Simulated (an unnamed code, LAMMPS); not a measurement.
# Squeezing and shearing HfO2 at 9.10 g/cm^3 with crystalline order left by the classical run (78 atoms)

Aim: relax HfO2 at 9.10 g/cm^3 with crystalline order left by the classical run (78 atoms), then change its volume and shape to read moduli from the stress.

Main program and level: unnamed code; Kohn-Sham DFT, PBE, PAW (set soft_2), plane waves.

## 1. The structure

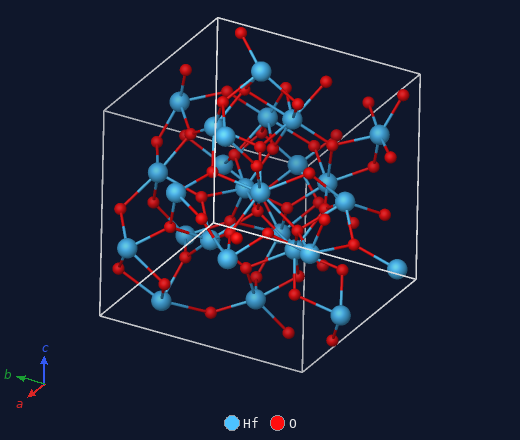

Start, viewed from a free direction; hafnium blue, oxygen red. Bonds to atoms that aren't drawn are left out. Some periodic images of atoms are drawn too.

The cell holds 78 atoms: 26 Hf and 52 O. Its edges and angles: a = 9.997 Å, b = 9.997 Å, c = 9.997 Å, α = 90.0°, β = 90.0°, γ = 90.0°. It derives from HfO2. 78 atoms (26 Zr, 52 O) placed at random at 5.32 g/cm³, melted at 5000 K for 10 ps at fixed volume with the Morse and Coulomb pair potential with partial charges (Pedone, Malavasi, Menziani, Cormack and Segre, J. Phys. Chem. B 110, 11780 (2006)). Quenched from 5000 K to 300 K at 50 K/ps and fixed volume, held 5 ps, then minimised at fixed cell. Then Zr was replaced by Hf (the potential has no terms for the new elements, so the cell is a start for a DFT relaxation).

Limits known from the start: The quench rate of 50 K/ps is many orders above laboratory rates, so the cell is likely richer in defects and strain than a real sample. The starting topology of bonds comes from the classical model, and needn't be the one that DFT or experiment would give. The Brillouin zone is sampled at Γ only. No spin–orbit coupling is included, so levels derived from the heavy atoms are approximate.

## 2. Single point at the start

The forces at the start show how far the geometry lies from a minimum of this functional.

Input file input.yaml:

```yaml
crystal:
  lattice:
    - [9.9973, 0.0, 0.0]
    - [0.0, 9.9973, 0.0]
    - [0.0, 0.0, 9.9973]
  atoms:
    - { symbol: Hf, position: [0.71994, 0.8824, 0.60372] }
    - { symbol: Hf, position: [0.47519, 0.10565, 0.01052] }
    - { symbol: Hf, position: [0.82221, 0.1406, 0.89118] }
    - { symbol: Hf, position: [0.19289, 0.41794, 0.0973] }
    - { symbol: Hf, position: [0.6498, 0.65825, 0.30475] }
    - { symbol: Hf, position: [0.98617, 0.59399, 0.49686] }
    - { symbol: Hf, position: [0.01925, 0.7703, 0.80925] }
    - { symbol: Hf, position: [0.84814, 0.20492, 0.55117] }
    - { symbol: Hf, position: [0.35335, 0.73287, 0.05723] }
    - { symbol: Hf, position: [0.65923, 0.8163, 0.93884] }
    - { symbol: Hf, position: [0.35976, 0.80888, 0.68352] }
    - { symbol: Hf, position: [0.98608, 0.70685, 0.14778] }
    - { symbol: Hf, position: [0.5616, 0.436, 0.92295] }
    - { symbol: Hf, position: [0.11615, 0.02952, 0.09405] }
    - { symbol: Hf, position: [0.05277, 0.92197, 0.46572] }
    - { symbol: Hf, position: [0.78358, 0.99026, 0.23413] }
    - { symbol: Hf, position: [0.4789, 0.18174, 0.63701] }
    - { symbol: Hf, position: [0.519, 0.31399, 0.29317] }
    - { symbol: Hf, position: [0.64018, 0.496, 0.59722] }
    - { symbol: Hf, position: [0.26396, 0.47834, 0.76714] }
    - { symbol: Hf, position: [0.1757, 0.0972, 0.75693] }
    - { symbol: Hf, position: [0.18354, 0.25538, 0.3904] }
    - { symbol: Hf, position: [0.41744, 0.95775, 0.3474] }
    - { symbol: Hf, position: [0.91631, 0.45565, 0.848] }
    - { symbol: Hf, position: [0.31455, 0.60072, 0.4011] }
    - { symbol: Hf, position: [0.84908, 0.31835, 0.20021] }
    - { symbol: O, position: [0.27244, 0.27474, 0.70078] }
    - { symbol: O, position: [0.99532, 0.91509, 0.25118] }
    - { symbol: O, position: [0.45388, 0.11324, 0.21965] }
    - { symbol: O, position: [0.61602, 0.87467, 0.29339] }
    - { symbol: O, position: [0.78664, 0.80231, 0.11188] }
    - { symbol: O, position: [0.39068, 0.24026, 0.4535] }
    - { symbol: O, position: [0.30393, 0.61172, 0.6143] }
    - { symbol: O, position: [0.56009, 0.6386, 0.99236] }
    - { symbol: O, position: [0.99649, 0.45704, 0.16333] }
    - { symbol: O, position: [0.11079, 0.40024, 0.9028] }
    - { symbol: O, position: [0.721, 0.50768, 0.79359] }
    - { symbol: O, position: [0.6465, 0.28487, 0.56242] }
    - { symbol: O, position: [0.90494, 0.12332, 0.11565] }
    - { symbol: O, position: [0.46982, 0.89341, 0.98712] }
    - { symbol: O, position: [0.44332, 0.67348, 0.24076] }
    - { symbol: O, position: [0.9291, 0.78678, 0.57948] }
    - { symbol: O, position: [0.31794, 0.41196, 0.2673] }
    - { symbol: O, position: [0.27904, 0.70836, 0.85598] }
    - { symbol: O, position: [0.04734, 0.11111, 0.5852] }
    - { symbol: O, position: [0.83867, 0.9983, 0.44822] }
    - { symbol: O, position: [0.14473, 0.45534, 0.45688] }
    - { symbol: O, position: [0.76155, 0.06672, 0.70031] }
    - { symbol: O, position: [0.94166, 0.63022, 0.9534] }
    - { symbol: O, position: [0.07358, 0.84403, 0.00099] }
    - { symbol: O, position: [0.28394, 0.90296, 0.17483] }
    - { symbol: O, position: [0.68973, 0.45676, 0.24162] }
    - { symbol: O, position: [0.01765, 0.07172, 0.88577] }
    - { symbol: O, position: [0.82041, 0.83511, 0.81156] }
    - { symbol: O, position: [0.68307, 0.02943, 0.00337] }
    - { symbol: O, position: [0.96062, 0.25683, 0.37553] }
    - { symbol: O, position: [0.15834, 0.22221, 0.17955] }
    - { symbol: O, position: [0.70577, 0.18909, 0.28279] }
    - { symbol: O, position: [0.03795, 0.57672, 0.71181] }
    - { symbol: O, position: [0.51448, 0.50198, 0.42815] }
    - { symbol: O, position: [0.89534, 0.2801, 0.74475] }
    - { symbol: O, position: [0.47924, 0.45342, 0.72839] }
    - { symbol: O, position: [0.56486, 0.81097, 0.74088] }
    - { symbol: O, position: [0.55058, 0.0115, 0.52115] }
    - { symbol: O, position: [0.5467, 0.21321, 0.83846] }
    - { symbol: O, position: [0.21776, 0.03988, 0.4023] }
    - { symbol: O, position: [0.38002, 0.80151, 0.47453] }
    - { symbol: O, position: [0.12824, 0.723, 0.41092] }
    - { symbol: O, position: [0.52589, 0.30587, 0.07969] }
    - { symbol: O, position: [0.80217, 0.33324, 0.98677] }
    - { symbol: O, position: [0.87198, 0.65607, 0.32191] }
    - { symbol: O, position: [0.14953, 0.8843, 0.68737] }
    - { symbol: O, position: [0.83842, 0.45761, 0.53703] }
    - { symbol: O, position: [0.67388, 0.69181, 0.5159] }
    - { symbol: O, position: [0.3639, 0.02015, 0.70787] }
    - { symbol: O, position: [0.34949, 0.46687, 0.96246] }
    - { symbol: O, position: [0.27026, 0.10254, 0.95552] }
    - { symbol: O, position: [0.18804, 0.62823, 0.1349] }
kpoints:
  mp_grid: { grid: [1, 1, 1] }
hamiltonian:
  xc: pbe
scf:
  occupations: { method: fixed }
output:
  forces: true
```

Started as:

```bash
dft run input.yaml --threads 4 --pin off --max-ram 8192MiB --backend cpu --events-out ev --progress --plain --runs-dir out
```

Numbers of over 12 decimals in the logs are rounded to 6 here.

What it wrote:

```text
[...]
Pseudopotentials: kind: paw
Pseudopotential: Hf, paw, valence charge 26, recommended cutoff 420 eV (normal), Hf.paw
Pseudopotential: O, paw, valence charge 6, recommended cutoff 420 eV (normal), O.paw
[... 5 lines on functional and potentials left out ...]
Crystal: 78 atoms, lattice volume = 999.190 Å³
Basis set: ecut = 420 eV, 19549 PW (Γ), exchange–correlation on 144×144×144 points (8 copies of the dense FFT grid, shifted against one another)
Bands: 593, of which v1, the nominal top of the filled ones, is band 494 counted from 1 (493 counted from 0)
Symmetry: 1 space group operations
Space group: P1 (ITA 1), of the structure as read, at distance tolerance 1.0e-4 Å
k-points: 1
[... 5 lines on functional and potentials left out ...]
Initial density: superposition of atomic densities (neutral atoms: chi_scale 0, normalization atom), corrected by the library's trained network
Initial wavefunctions: pseudopotential atomic-orbital guess
[...]
SCF iter   1: F=—  HF=-438390.860772 eV  |F-HF|=—  |Δ(HF+E_count)|=         —  Δρ=3.97e-3  dr2=1.74e-1  ethr=1.77e-3  ⟨swp⟩=3.0  Hψ=1549  notcnv=0  defer=93
preconditioner: auto → Resta (q_TF=auto, 2.723 Å⁻¹)  ε∞=5.2  [insulator: Δε(μ)=3.833 eV  Ē_g=17.487 eV  n_scr=340 (ndim 8)  ℏωp=35.9 eV  f_vac=0.076  ε∞_Penn≈5.2]
[...]
SCF iter   9: F=—  HF=-438390.849764 eV  |F-HF|=—  |Δ(HF+E_count)|=   6.47e-7  Δρ=3.04e-6  dr2=1.25e-7  ethr=9.89e-11  ⟨swp⟩=2.0  Hψ=994  notcnv=0  defer=94
SCF iter  10: F=-438390.849764 eV  HF=-438390.849764 eV  |F-HF|=3.29e-8  |Δ(HF+E_count)|=   1.26e-7  Δρ=2.28e-6  dr2=5.45e-8  ethr=1.01e-11  ⟨swp⟩=4.0  Hψ=1890  notcnv=0
SCF 1 converged in 10 iterations: F = -438390.849764 eV  dr2 = 5.45e-8
[...]
SCF converged after 10 iterations
Free energy (F): -438390.849764 eV
Harris-Foulkes:  -438390.849764 eV  (|F-HF|=3.29e-8)
Internal energy: -438390.849764 eV  (E = F + TS)
E sigma→0 (E₀):  -438390.849764 eV
Fermi energy:    12.486147 eV
--- Per-component energies (eV) ---
[...]
Σ components = -438390.849764   (vs F -438390.849764, Δ=0.00e0)
--- Forces (eV/Å), atoms counted from 1 ---
  atom   1  Hf    -0.15780709     0.26040778     0.59013618
  atom   2  Hf    -0.29418458     0.19743318    -0.28123362
  atom   3  Hf     0.76782343     0.05902978    -0.19139243
  atom   4  Hf    -0.98606327     0.34349140    -0.13724794
[...]
atom  78  O     -0.07210278    -0.10278617     0.09238504
  max |Σ_I F_I| component: 1.57e-5 eV/Å
```

Run time: 10 s. Hardware: 4 threads of Intel Xeon Platinum 8488C (Sapphire Rapids), shared host; peak memory 1.8 GiB.

The r.m.s. force at the start is 0.30 eV/Å.

## 3. Cell and atoms relaxed

The cell is relaxed with the atoms, since the starting lattice needn't suit this functional.

Input file input.yaml:

```yaml
crystal:
  lattice:
    - [9.9973, 0.0, 0.0]
    - [0.0, 9.9973, 0.0]
    - [0.0, 0.0, 9.9973]
  atoms:
    [... the 78 atom lines of step 2 ...]
kpoints:
  mp_grid: { grid: [1, 1, 1] }
hamiltonian:
  xc: pbe
scf:
  occupations: { method: fixed }
output:
  forces: true
relax:
  f_tol: 0.05
  max_steps: 150
  cell: {}
```

What it wrote:

```text
[...]
Crystal: 78 atoms, lattice volume = 999.190 Å³
Basis set: ecut = 420 eV, 19549 PW (Γ), exchange–correlation on 144×144×144 points (8 copies of the dense FFT grid, shifted against one another)
Bands: 593, of which v1, the nominal top of the filled ones, is band 494 counted from 1 (493 counted from 0)
Symmetry: 1 space group operations
[...]
k-points: 1
[...]
SCF iter   1: F=—  HF=-438390.860772 eV  |F-HF|=—  |Δ(HF+E_count)|=         —  Δρ=3.97e-3  dr2=1.74e-1  ethr=1.77e-3  ⟨swp⟩=3.0  Hψ=1549  notcnv=0  defer=93
[...]
SCF iter  10: F=-438390.849764 eV  HF=-438390.849764 eV  |F-HF|=3.31e-8  |Δ(HF+E_count)|=   1.26e-7  Δρ=2.28e-6  dr2=5.43e-8  ethr=1.01e-11  ⟨swp⟩=4.0  Hψ=1890  notcnv=0
SCF 1 converged in 10 iterations: F = -438390.849764 eV  dr2 = 5.43e-8
[...]
relax step   1: F+E_penalty+E_count = -438390.84976405 eV  Δ(F+E_penalty+E_count) = +0.000e0 eV  max|allowed force component| = 9.861e-1 eV/Å  Δτ_max = 0.0000 Å  P = -12.452 GPa  Ω = 999.190 Å³  (10 SCF iters, dr2 threshold 1.00e-7 eV, accepted)
[... from here on, the SCF cycles and remarks between the steps are left out ...]
relax step   2: F+E_penalty+E_count = -438394.34433250 eV  Δ(F+E_penalty+E_count) = -3.495e0 eV  max|allowed force component| = 5.636e-1 eV/Å  Δτ_max = 0.1091 Å  P = +5.520 GPa  Ω = 908.445 Å³  energy of the carried Pulay correction = +4.109e-1 eV  (9 SCF iters, dr2 threshold 7.80e-6 eV, accepted)
relax step   3: F+E_penalty+E_count = -438395.26404083 eV  Δ(F+E_penalty+E_count) = -9.197e-1 eV  max|allowed force component| = 2.227e-1 eV/Å  Δτ_max = 0.1834 Å  P = +0.272 GPa  Ω = 922.158 Å³  energy of the carried Pulay correction = +3.463e-1 eV  (8 SCF iters, dr2 threshold 7.80e-6 eV, accepted)
relax step   4: F+E_penalty+E_count = -438395.39027514 eV  Δ(F+E_penalty+E_count) = -1.262e-1 eV  max|allowed force component| = 4.059e-1 eV/Å  Δτ_max = 0.2000 Å  P = +0.063 GPa  Ω = 921.159 Å³  energy of the carried Pulay correction = +3.510e-1 eV  (8 SCF iters, dr2 threshold 3.10e-6 eV, accepted)
relax step   5: F+E_penalty+E_count = -438395.57643209 eV  Δ(F+E_penalty+E_count) = -1.862e-1 eV  max|allowed force component| = 1.583e-1 eV/Å  Δτ_max = 0.2000 Å  P = -0.113 GPa  Ω = 920.699 Å³  energy of the carried Pulay correction = +3.531e-1 eV  (7 SCF iters, dr2 threshold 7.80e-6 eV, accepted)
relax step   6: F+E_penalty+E_count = -438395.60831938 eV  Δ(F+E_penalty+E_count) = -3.189e-2 eV  max|allowed force component| = 6.238e-2 eV/Å  Δτ_max = 0.1661 Å  P = -0.055 GPa  Ω = 921.197 Å³  energy of the carried Pulay correction = +3.508e-1 eV  (7 SCF iters, dr2 threshold 1.57e-6 eV, accepted)
relax step   7: F+E_penalty+E_count = -438395.61491219 eV  Δ(F+E_penalty+E_count) = -6.593e-3 eV  max|allowed force component| = 1.352e-1 eV/Å  Δτ_max = 0.0864 Å  P = -0.072 GPa  Ω = 920.384 Å³  energy of the carried Pulay correction = +3.546e-1 eV  (9 SCF iters, dr2 threshold 2.43e-7 eV, accepted)
relax step   8: F+E_penalty+E_count = -438395.59968021 eV  Δ(F+E_penalty+E_count) = +1.523e-2 eV  max|allowed force component| = 3.435e-1 eV/Å  Δτ_max = 0.0530 Å  P = +0.095 GPa  Ω = 919.809 Å³  energy of the carried Pulay correction = +3.573e-1 eV  (7 SCF iters, dr2 threshold 1.14e-6 eV, rejected (line search))
relax step   9: F+E_penalty+E_count = -438395.62494473 eV  Δ(F+E_penalty+E_count) = -1.003e-2 eV  max|allowed force component| = 2.899e-2 eV/Å  Δτ_max = 0.0265 Å  P = +0.006 GPa  Ω = 919.655 Å³  energy of the carried Pulay correction = +3.580e-1 eV  (12 SCF iters, accepted)
relax step  10: F+E_penalty+E_count = -438395.42863186 eV  Δ(F+E_penalty+E_count) = +1.963e-1 eV  max|allowed force component| = 2.940e-2 eV/Å  Δτ_max = 0.0000 Å  P = -0.400 GPa  Ω = 919.655 Å³  stress off target by 5.56e-1 GPa  SCF on the basis re-selected at this cell (its energy is not comparable with the rows above)  (8 SCF iters)
relax step  11: F+E_penalty+E_count = -438395.45498225 eV  Δ(F+E_penalty+E_count) = -2.635e-2 eV  max|allowed force component| = 3.581e-2 eV/Å  Δτ_max = 0.0636 Å  P = +0.058 GPa  Ω = 915.503 Å³  energy of the carried Pulay correction = +1.954e-2 eV  (8 SCF iters, dr2 threshold 7.73e-7 eV, accepted)
relax step  12: F+E_penalty+E_count = -438395.47369920 eV  Δ(F+E_penalty+E_count) = -1.872e-2 eV  max|allowed force component| = 7.746e-2 eV/Å  Δτ_max = 0.1500 Å  P = +0.075 GPa  Ω = 913.491 Å³  energy of the carried Pulay correction = +2.916e-2 eV  (10 SCF iters, dr2 threshold 3.44e-8 eV, accepted)
relax step  13: F+E_penalty+E_count = -438395.37673823 eV  Δ(F+E_penalty+E_count) = +9.696e-2 eV  max|allowed force component| = 6.124e-1 eV/Å  Δτ_max = 0.1952 Å  P = +0.224 GPa  Ω = 910.940 Å³  energy of the carried Pulay correction = +4.129e-2 eV  (9 SCF iters, dr2 threshold 3.75e-7 eV, rejected (line search))
relax step  14: F+E_penalty+E_count = -438395.49230658 eV  Δ(F+E_penalty+E_count) = -1.861e-2 eV  max|allowed force component| = 9.080e-2 eV/Å  Δτ_max = 0.0976 Å  P = -0.050 GPa  Ω = 913.859 Å³  energy of the carried Pulay correction = +2.743e-2 eV  (13 SCF iters, accepted)
relax step  15: F+E_penalty+E_count = -438395.51599699 eV  Δ(F+E_penalty+E_count) = -2.369e-2 eV  max|allowed force component| = 2.297e-1 eV/Å  Δτ_max = 0.0964 Å  P = -0.005 GPa  Ω = 913.654 Å³  energy of the carried Pulay correction = +2.838e-2 eV  (8 SCF iters, dr2 threshold 5.15e-7 eV, accepted)
relax step  16: F+E_penalty+E_count = -438395.55400332 eV  Δ(F+E_penalty+E_count) = -3.801e-2 eV  max|allowed force component| = 2.932e-1 eV/Å  Δτ_max = 0.1496 Å  P = +0.109 GPa  Ω = 913.775 Å³  energy of the carried Pulay correction = +2.773e-2 eV  (7 SCF iters, dr2 threshold 3.30e-6 eV, accepted)
relax step  17: F+E_penalty+E_count = -438395.78527898 eV  Δ(F+E_penalty+E_count) = -2.313e-1 eV  max|allowed force component| = 1.781e-1 eV/Å  Δτ_max = 0.2000 Å  P = +0.011 GPa  Ω = 914.539 Å³  energy of the carried Pulay correction = +2.396e-2 eV  (8 SCF iters, dr2 threshold 5.37e-6 eV, accepted)
relax step  18: F+E_penalty+E_count = -438395.83388917 eV  Δ(F+E_penalty+E_count) = -4.861e-2 eV  max|allowed force component| = 9.529e-2 eV/Å  Δτ_max = 0.2000 Å  P = -0.040 GPa  Ω = 913.650 Å³  energy of the carried Pulay correction = +2.741e-2 eV  (8 SCF iters, dr2 threshold 1.98e-6 eV, accepted)
relax step  19: F+E_penalty+E_count = -438395.84349218 eV  Δ(F+E_penalty+E_count) = -9.603e-3 eV  max|allowed force component| = 3.386e-2 eV/Å  Δτ_max = 0.0341 Å  P = -0.031 GPa  Ω = 912.684 Å³  energy of the carried Pulay correction = +3.178e-2 eV  (7 SCF iters, dr2 threshold 5.67e-7 eV, accepted)
relax step  20: F+E_penalty+E_count = -438395.84628195 eV  Δ(F+E_penalty+E_count) = -2.790e-3 eV  max|allowed force component| = 1.224e-2 eV/Å  Δτ_max = 0.0246 Å  P = +0.006 GPa  Ω = 912.262 Å³  energy of the carried Pulay correction = +3.367e-2 eV  (9 SCF iters, dr2 threshold 6.53e-9 eV, accepted)
relax step  21: F+E_penalty+E_count = -438395.81287655 eV  Δ(F+E_penalty+E_count) = +3.341e-2 eV  max|allowed force component| = 1.241e-2 eV/Å  Δτ_max = 0.0000 Å  P = -0.030 GPa  Ω = 912.262 Å³  stress off target by 1.12e-1 GPa  SCF on the basis re-selected at this cell (its energy is not comparable with the rows above)  (6 SCF iters)
relax step  22: F+E_penalty+E_count = -438395.81906213 eV  Δ(F+E_penalty+E_count) = -6.186e-3 eV  max|allowed force component| = 1.699e-2 eV/Å  Δτ_max = 0.0252 Å  P = +0.016 GPa  Ω = 911.202 Å³  energy of the carried Pulay correction = +5.150e-3 eV  (9 SCF iters, dr2 threshold 3.14e-8 eV, accepted)
relax step  23: F+E_penalty+E_count = -438395.81257019 eV  Δ(F+E_penalty+E_count) = +6.492e-3 eV  max|allowed force component| = 1.708e-2 eV/Å  Δτ_max = 0.0000 Å  P = +0.013 GPa  Ω = 911.202 Å³  stress off target by 3.87e-2 GPa  SCF on the basis re-selected at this cell (its energy is not comparable with the rows above)  (5 SCF iters)
[...]
SCF converged after 5 iterations
Free energy (F): -438395.812570 eV
[...]
Internal energy: -438395.812570 eV  (E = F + TS)
E sigma→0 (E₀):  -438395.812570 eV
Fermi energy:    14.078383 eV
[...]
--- Forces (eV/Å), atoms counted from 1 ---
  atom   1  Hf    -0.00777361    -0.00399786    -0.00341163
  atom   2  Hf     0.00258733     0.00311227    -0.00186817
  atom   3  Hf    -0.00476180     0.00625745    -0.01225504
  atom   4  Hf     0.00124769    -0.00868904     0.00618253
  atom   5  Hf     0.00039811    -0.00426442     0.00657671
  atom   6  Hf    -0.00008499     0.00088723    -0.00355432
  atom   7  Hf     0.00321092    -0.00378629     0.00096953
  atom   8  Hf     0.00169409    -0.00273804     0.00696635
  atom   9  Hf     0.00411072    -0.00014297    -0.00067090
  atom  10  Hf     0.00077755    -0.01040968     0.00516586
  atom  11  Hf     0.00365368     0.00722315    -0.00232940
  atom  12  Hf    -0.00523448    -0.00395303    -0.00739573
  atom  13  Hf     0.00358499    -0.00147564     0.00078209
  atom  14  Hf    -0.00170295     0.00078409    -0.00382972
[...]
atom  77  O     -0.00427456    -0.00112001     0.00184054
  atom  78  O     -0.00161382     0.00083162     0.00186487
  max |Σ_I F_I| component: 7.57e-6 eV/Å
--- Stress (GPa, compression-positive) ---
        0.023706       0.014472      -0.008082
        0.014472       0.011039      -0.013008
       -0.008082      -0.013008       0.002926
  P = ⅓ Tr σ = 0.0126 GPa (0.126 kbar)
--- Relaxed structure (20 steps of the walk, 18 accepted, 3 SCFs on fresh bases) ---
  F+E_penalty+E_count = -438395.81257019 eV   max|allowed force component| = 1.708e-2 eV/Å   (the final SCF, on the basis selected at the relaxed cell)
  cell:  # Å, volume = 911.2021 Å³
    - [9.735105, 0.240954, -0.152553]
    - [0.240954, 9.576650, -0.247980]
    - [-0.152553, -0.247980, 9.788445]
  atoms:
    - { symbol: Hf, position: [0.720145, 0.879122, 0.606214] }
    - { symbol: Hf, position: [0.466042, 0.092601, -0.00377577] }
    - { symbol: Hf, position: [0.813726, 0.129599, 0.891265] }
    - { symbol: Hf, position: [0.191187, 0.405347, 0.085770] }
[...]
- { symbol: O, position: [0.194273, 0.617773, 0.143339] }
```

Elapsed: 3.7 min, on 4 threads; peak memory 1.9 GiB; 14 min of CPU time.

The relaxation converged after 20 steps, with a largest force component of 0.017 eV/Å.

(Part 1 of 3 ends here.)

[Logs are printed without paths, hosts, clocks, repeated set-up lines and the standing remarks that a program may print on its own settings, such as how far it seeks lower states.]

[Hosts, paths, dates, database ids (printed as entryN), source tags and the programs' standing remarks are cut or masked in the printed files.]
